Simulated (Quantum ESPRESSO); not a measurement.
**C: 7 runs along one coordinate**

System: C (R-3m, 4 atoms in the cell).
Method: Kohn-Sham DFT of a periodic cell, PBE, SSSP 1.3 efficiency PBE, no spin polarisation (Quantum ESPRESSO 7.5).

The 7 runs differ only in the geometry, by an even scaling of the cell at fixed fractional positions. The structure derives from a Materials Project entry.

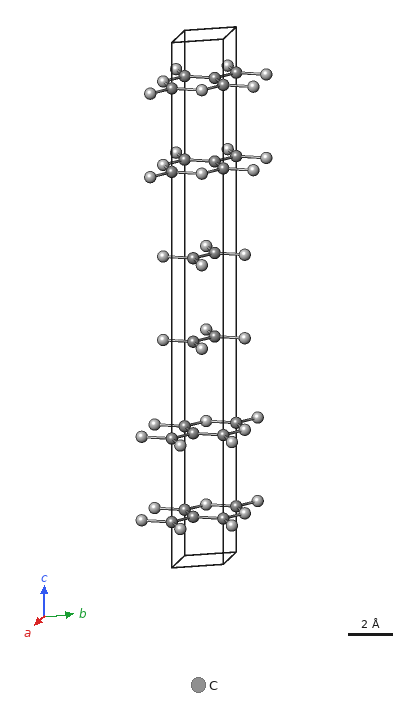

Figure 1. The structure of run 4 (ball-and-stick view of the cell 3 times as large as that of the calculation, set on its symmetry axes, seen slightly off an axis; neighbours outside the cell are drawn fainter).

**Input of run 4**
```
&CONTROL
  calculation = 'scf'
  prefix = 'pwscf'
  outdir = './tmp'
  pseudo_dir = './pseudo'
  tprnfor = .true.
  tstress = .true.
  disk_io = 'nowf'
/
&SYSTEM
  ibrav = 0
  nat = 4
  ntyp = 1
  ecutwfc = 55
  ecutrho = 440
  nbnd = 14
  occupations = 'smearing'
  smearing = 'fd'
  degauss = 0.00367493
/
&ELECTRONS
  conv_thr = 8d-10
  electron_maxstep = 120
  mixing_beta = 0.5
/
ATOMIC_SPECIES
C     12.0110 C.pbe-n-kjpaw_psl.1.0.0.UPF
CELL_PARAMETERS angstrom
   1.2331880975    0.7119814801    8.2826151019
  -1.2331880975    0.7119814801    8.2826151019
   0.0000000000   -1.4239629601    8.2826151019
ATOMIC_POSITIONS crystal
C      0.0871730800    0.0871730800    0.0871730800
C      0.7538500600    0.7538500600    0.7538500600
C      0.2461499400    0.2461499400    0.2461499400
C      0.9128269200    0.9128269200    0.9128269200
K_POINTS automatic
12 12 12 0 0 0
```

Command:
```bash
OMP_NUM_THREADS=1 mpirun -n 2 pw.x -nk 2 -in pw.in > pw.out
```

Lattice vectors (Å) and fractional positions of run 4:
```
   1.233188    0.711981    8.282615
  -1.233188    0.711981    8.282615
   0.000000   -1.423963    8.282615
C   0.087173  0.087173  0.087173
C   0.753850  0.753850  0.753850
C   0.246150  0.246150  0.246150
C   0.912827  0.912827  0.912827
```

Run 5 differs from it as follows:
```diff
-   1.2331880975    0.7119814801    8.2826151019
-  -1.2331880975    0.7119814801    8.2826151019
-   0.0000000000   -1.4239629601    8.2826151019
+   1.2413551441    0.7166967267    8.3374684561
+  -1.2413551441    0.7166967267    8.3374684561
+   0.0000000000   -1.4333934532    8.3374684561
```

**Results, with one run withheld**

| run | volume per atom (Å³) | free energy per atom, from the lowest run given (meV) | pressure (GPa) | gap on the mesh (eV) |
| --- | --- | --- | --- | --- |
| 1 | 10.254 | 31.45 | 15.66 | 0.20 |
| 2 | 10.472 | 13.83 | 10.01 | 0.20 |
| 3 | 10.690 | 3.56 | 4.86 | 0.19 |
| 4 | 10.908 | 0.00 | 0.16 | 0.18 |
| 5 | 11.126 | ? | ? | ? |
| 6 | 11.345 | 10.68 | −8.04 | 0.17 |
| 7 | 11.563 | 23.90 | −11.62 | 0.16 |

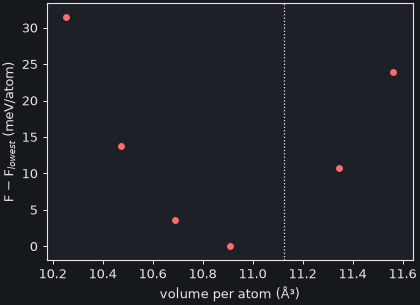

Figure 2. Free energy per atom of the runs given; the dotted line marks run 5.

Fit the runs given and predict run 5.

A cubic polynomial in V^(−2/3) (the Birch–Murnaghan form), fitted to the 6 runs given, misses them by at most 0.01 meV per atom. With x = V^(−2/3) − 0.20397 Å⁻², it reads F = 0.27298 + 699.07 x + 4.1407e+05 x² − 3.9529e+05 x³ (meV per atom). At run 5 it gives 2.53 meV per atom, and the run itself gives 2.54. The slope of the fit gives a pressure −dF/dV of −3.97 GPa there, and the run prints −4.13 GPa. The two needn't agree exactly: the fit is approximate, and the printed stress is taken on a finite basis. The fit has its minimum at 10.923 Å³ per atom, where V d²F/dV² gives 223 GPa. Cell shape and fractional positions are held, so this is the stiffness under even scaling; the relaxed bulk modulus wasn't computed. The gap on the mesh goes, without turning, from 0.20 eV in run 1 to 0.16 eV in run 7; run 5 has 0.18 eV. These are gaps of this functional on this mesh, which can miss the band edges; they aren't the measured gap.

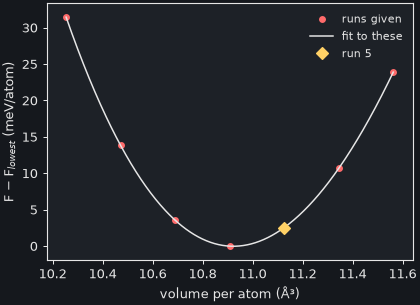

Figure 3. The fit and the withheld run.

**Some lines of the output (run 5)**
```
[...]
     number of k points=   189  Fermi-Dirac smearing, width (Ry)=  0.0037
     total energy              =     -73.76118922 Ry
     total energy              =     -73.76726321 Ry
     total energy              =     -73.77329891 Ry
     total energy              =     -73.77338050 Ry
     total energy              =     -73.77341965 Ry
     total energy              =     -73.77342061 Ry
     total energy              =     -73.77342077 Ry
     total energy              =     -73.77342078 Ry
     the Fermi energy is     4.6979 ev
!    total energy              =     -73.77342078 Ry
     The total energy is F=E-TS. E is the sum of the following terms:
     Computing stress (Cartesian axis) and pressure
          total   stress  (Ry/bohr**3)                   (kbar)     P=      -41.30
```

Run times: 7 timed runs behind this (PBE single point; inputs of 4 atoms) took 1.8 to 2.3 min of wall time each (median 1.9 min), on 2 MPI ranks of AMD EPYC 9R45 (Zen 5). The hosts were shared, so the times are rough.
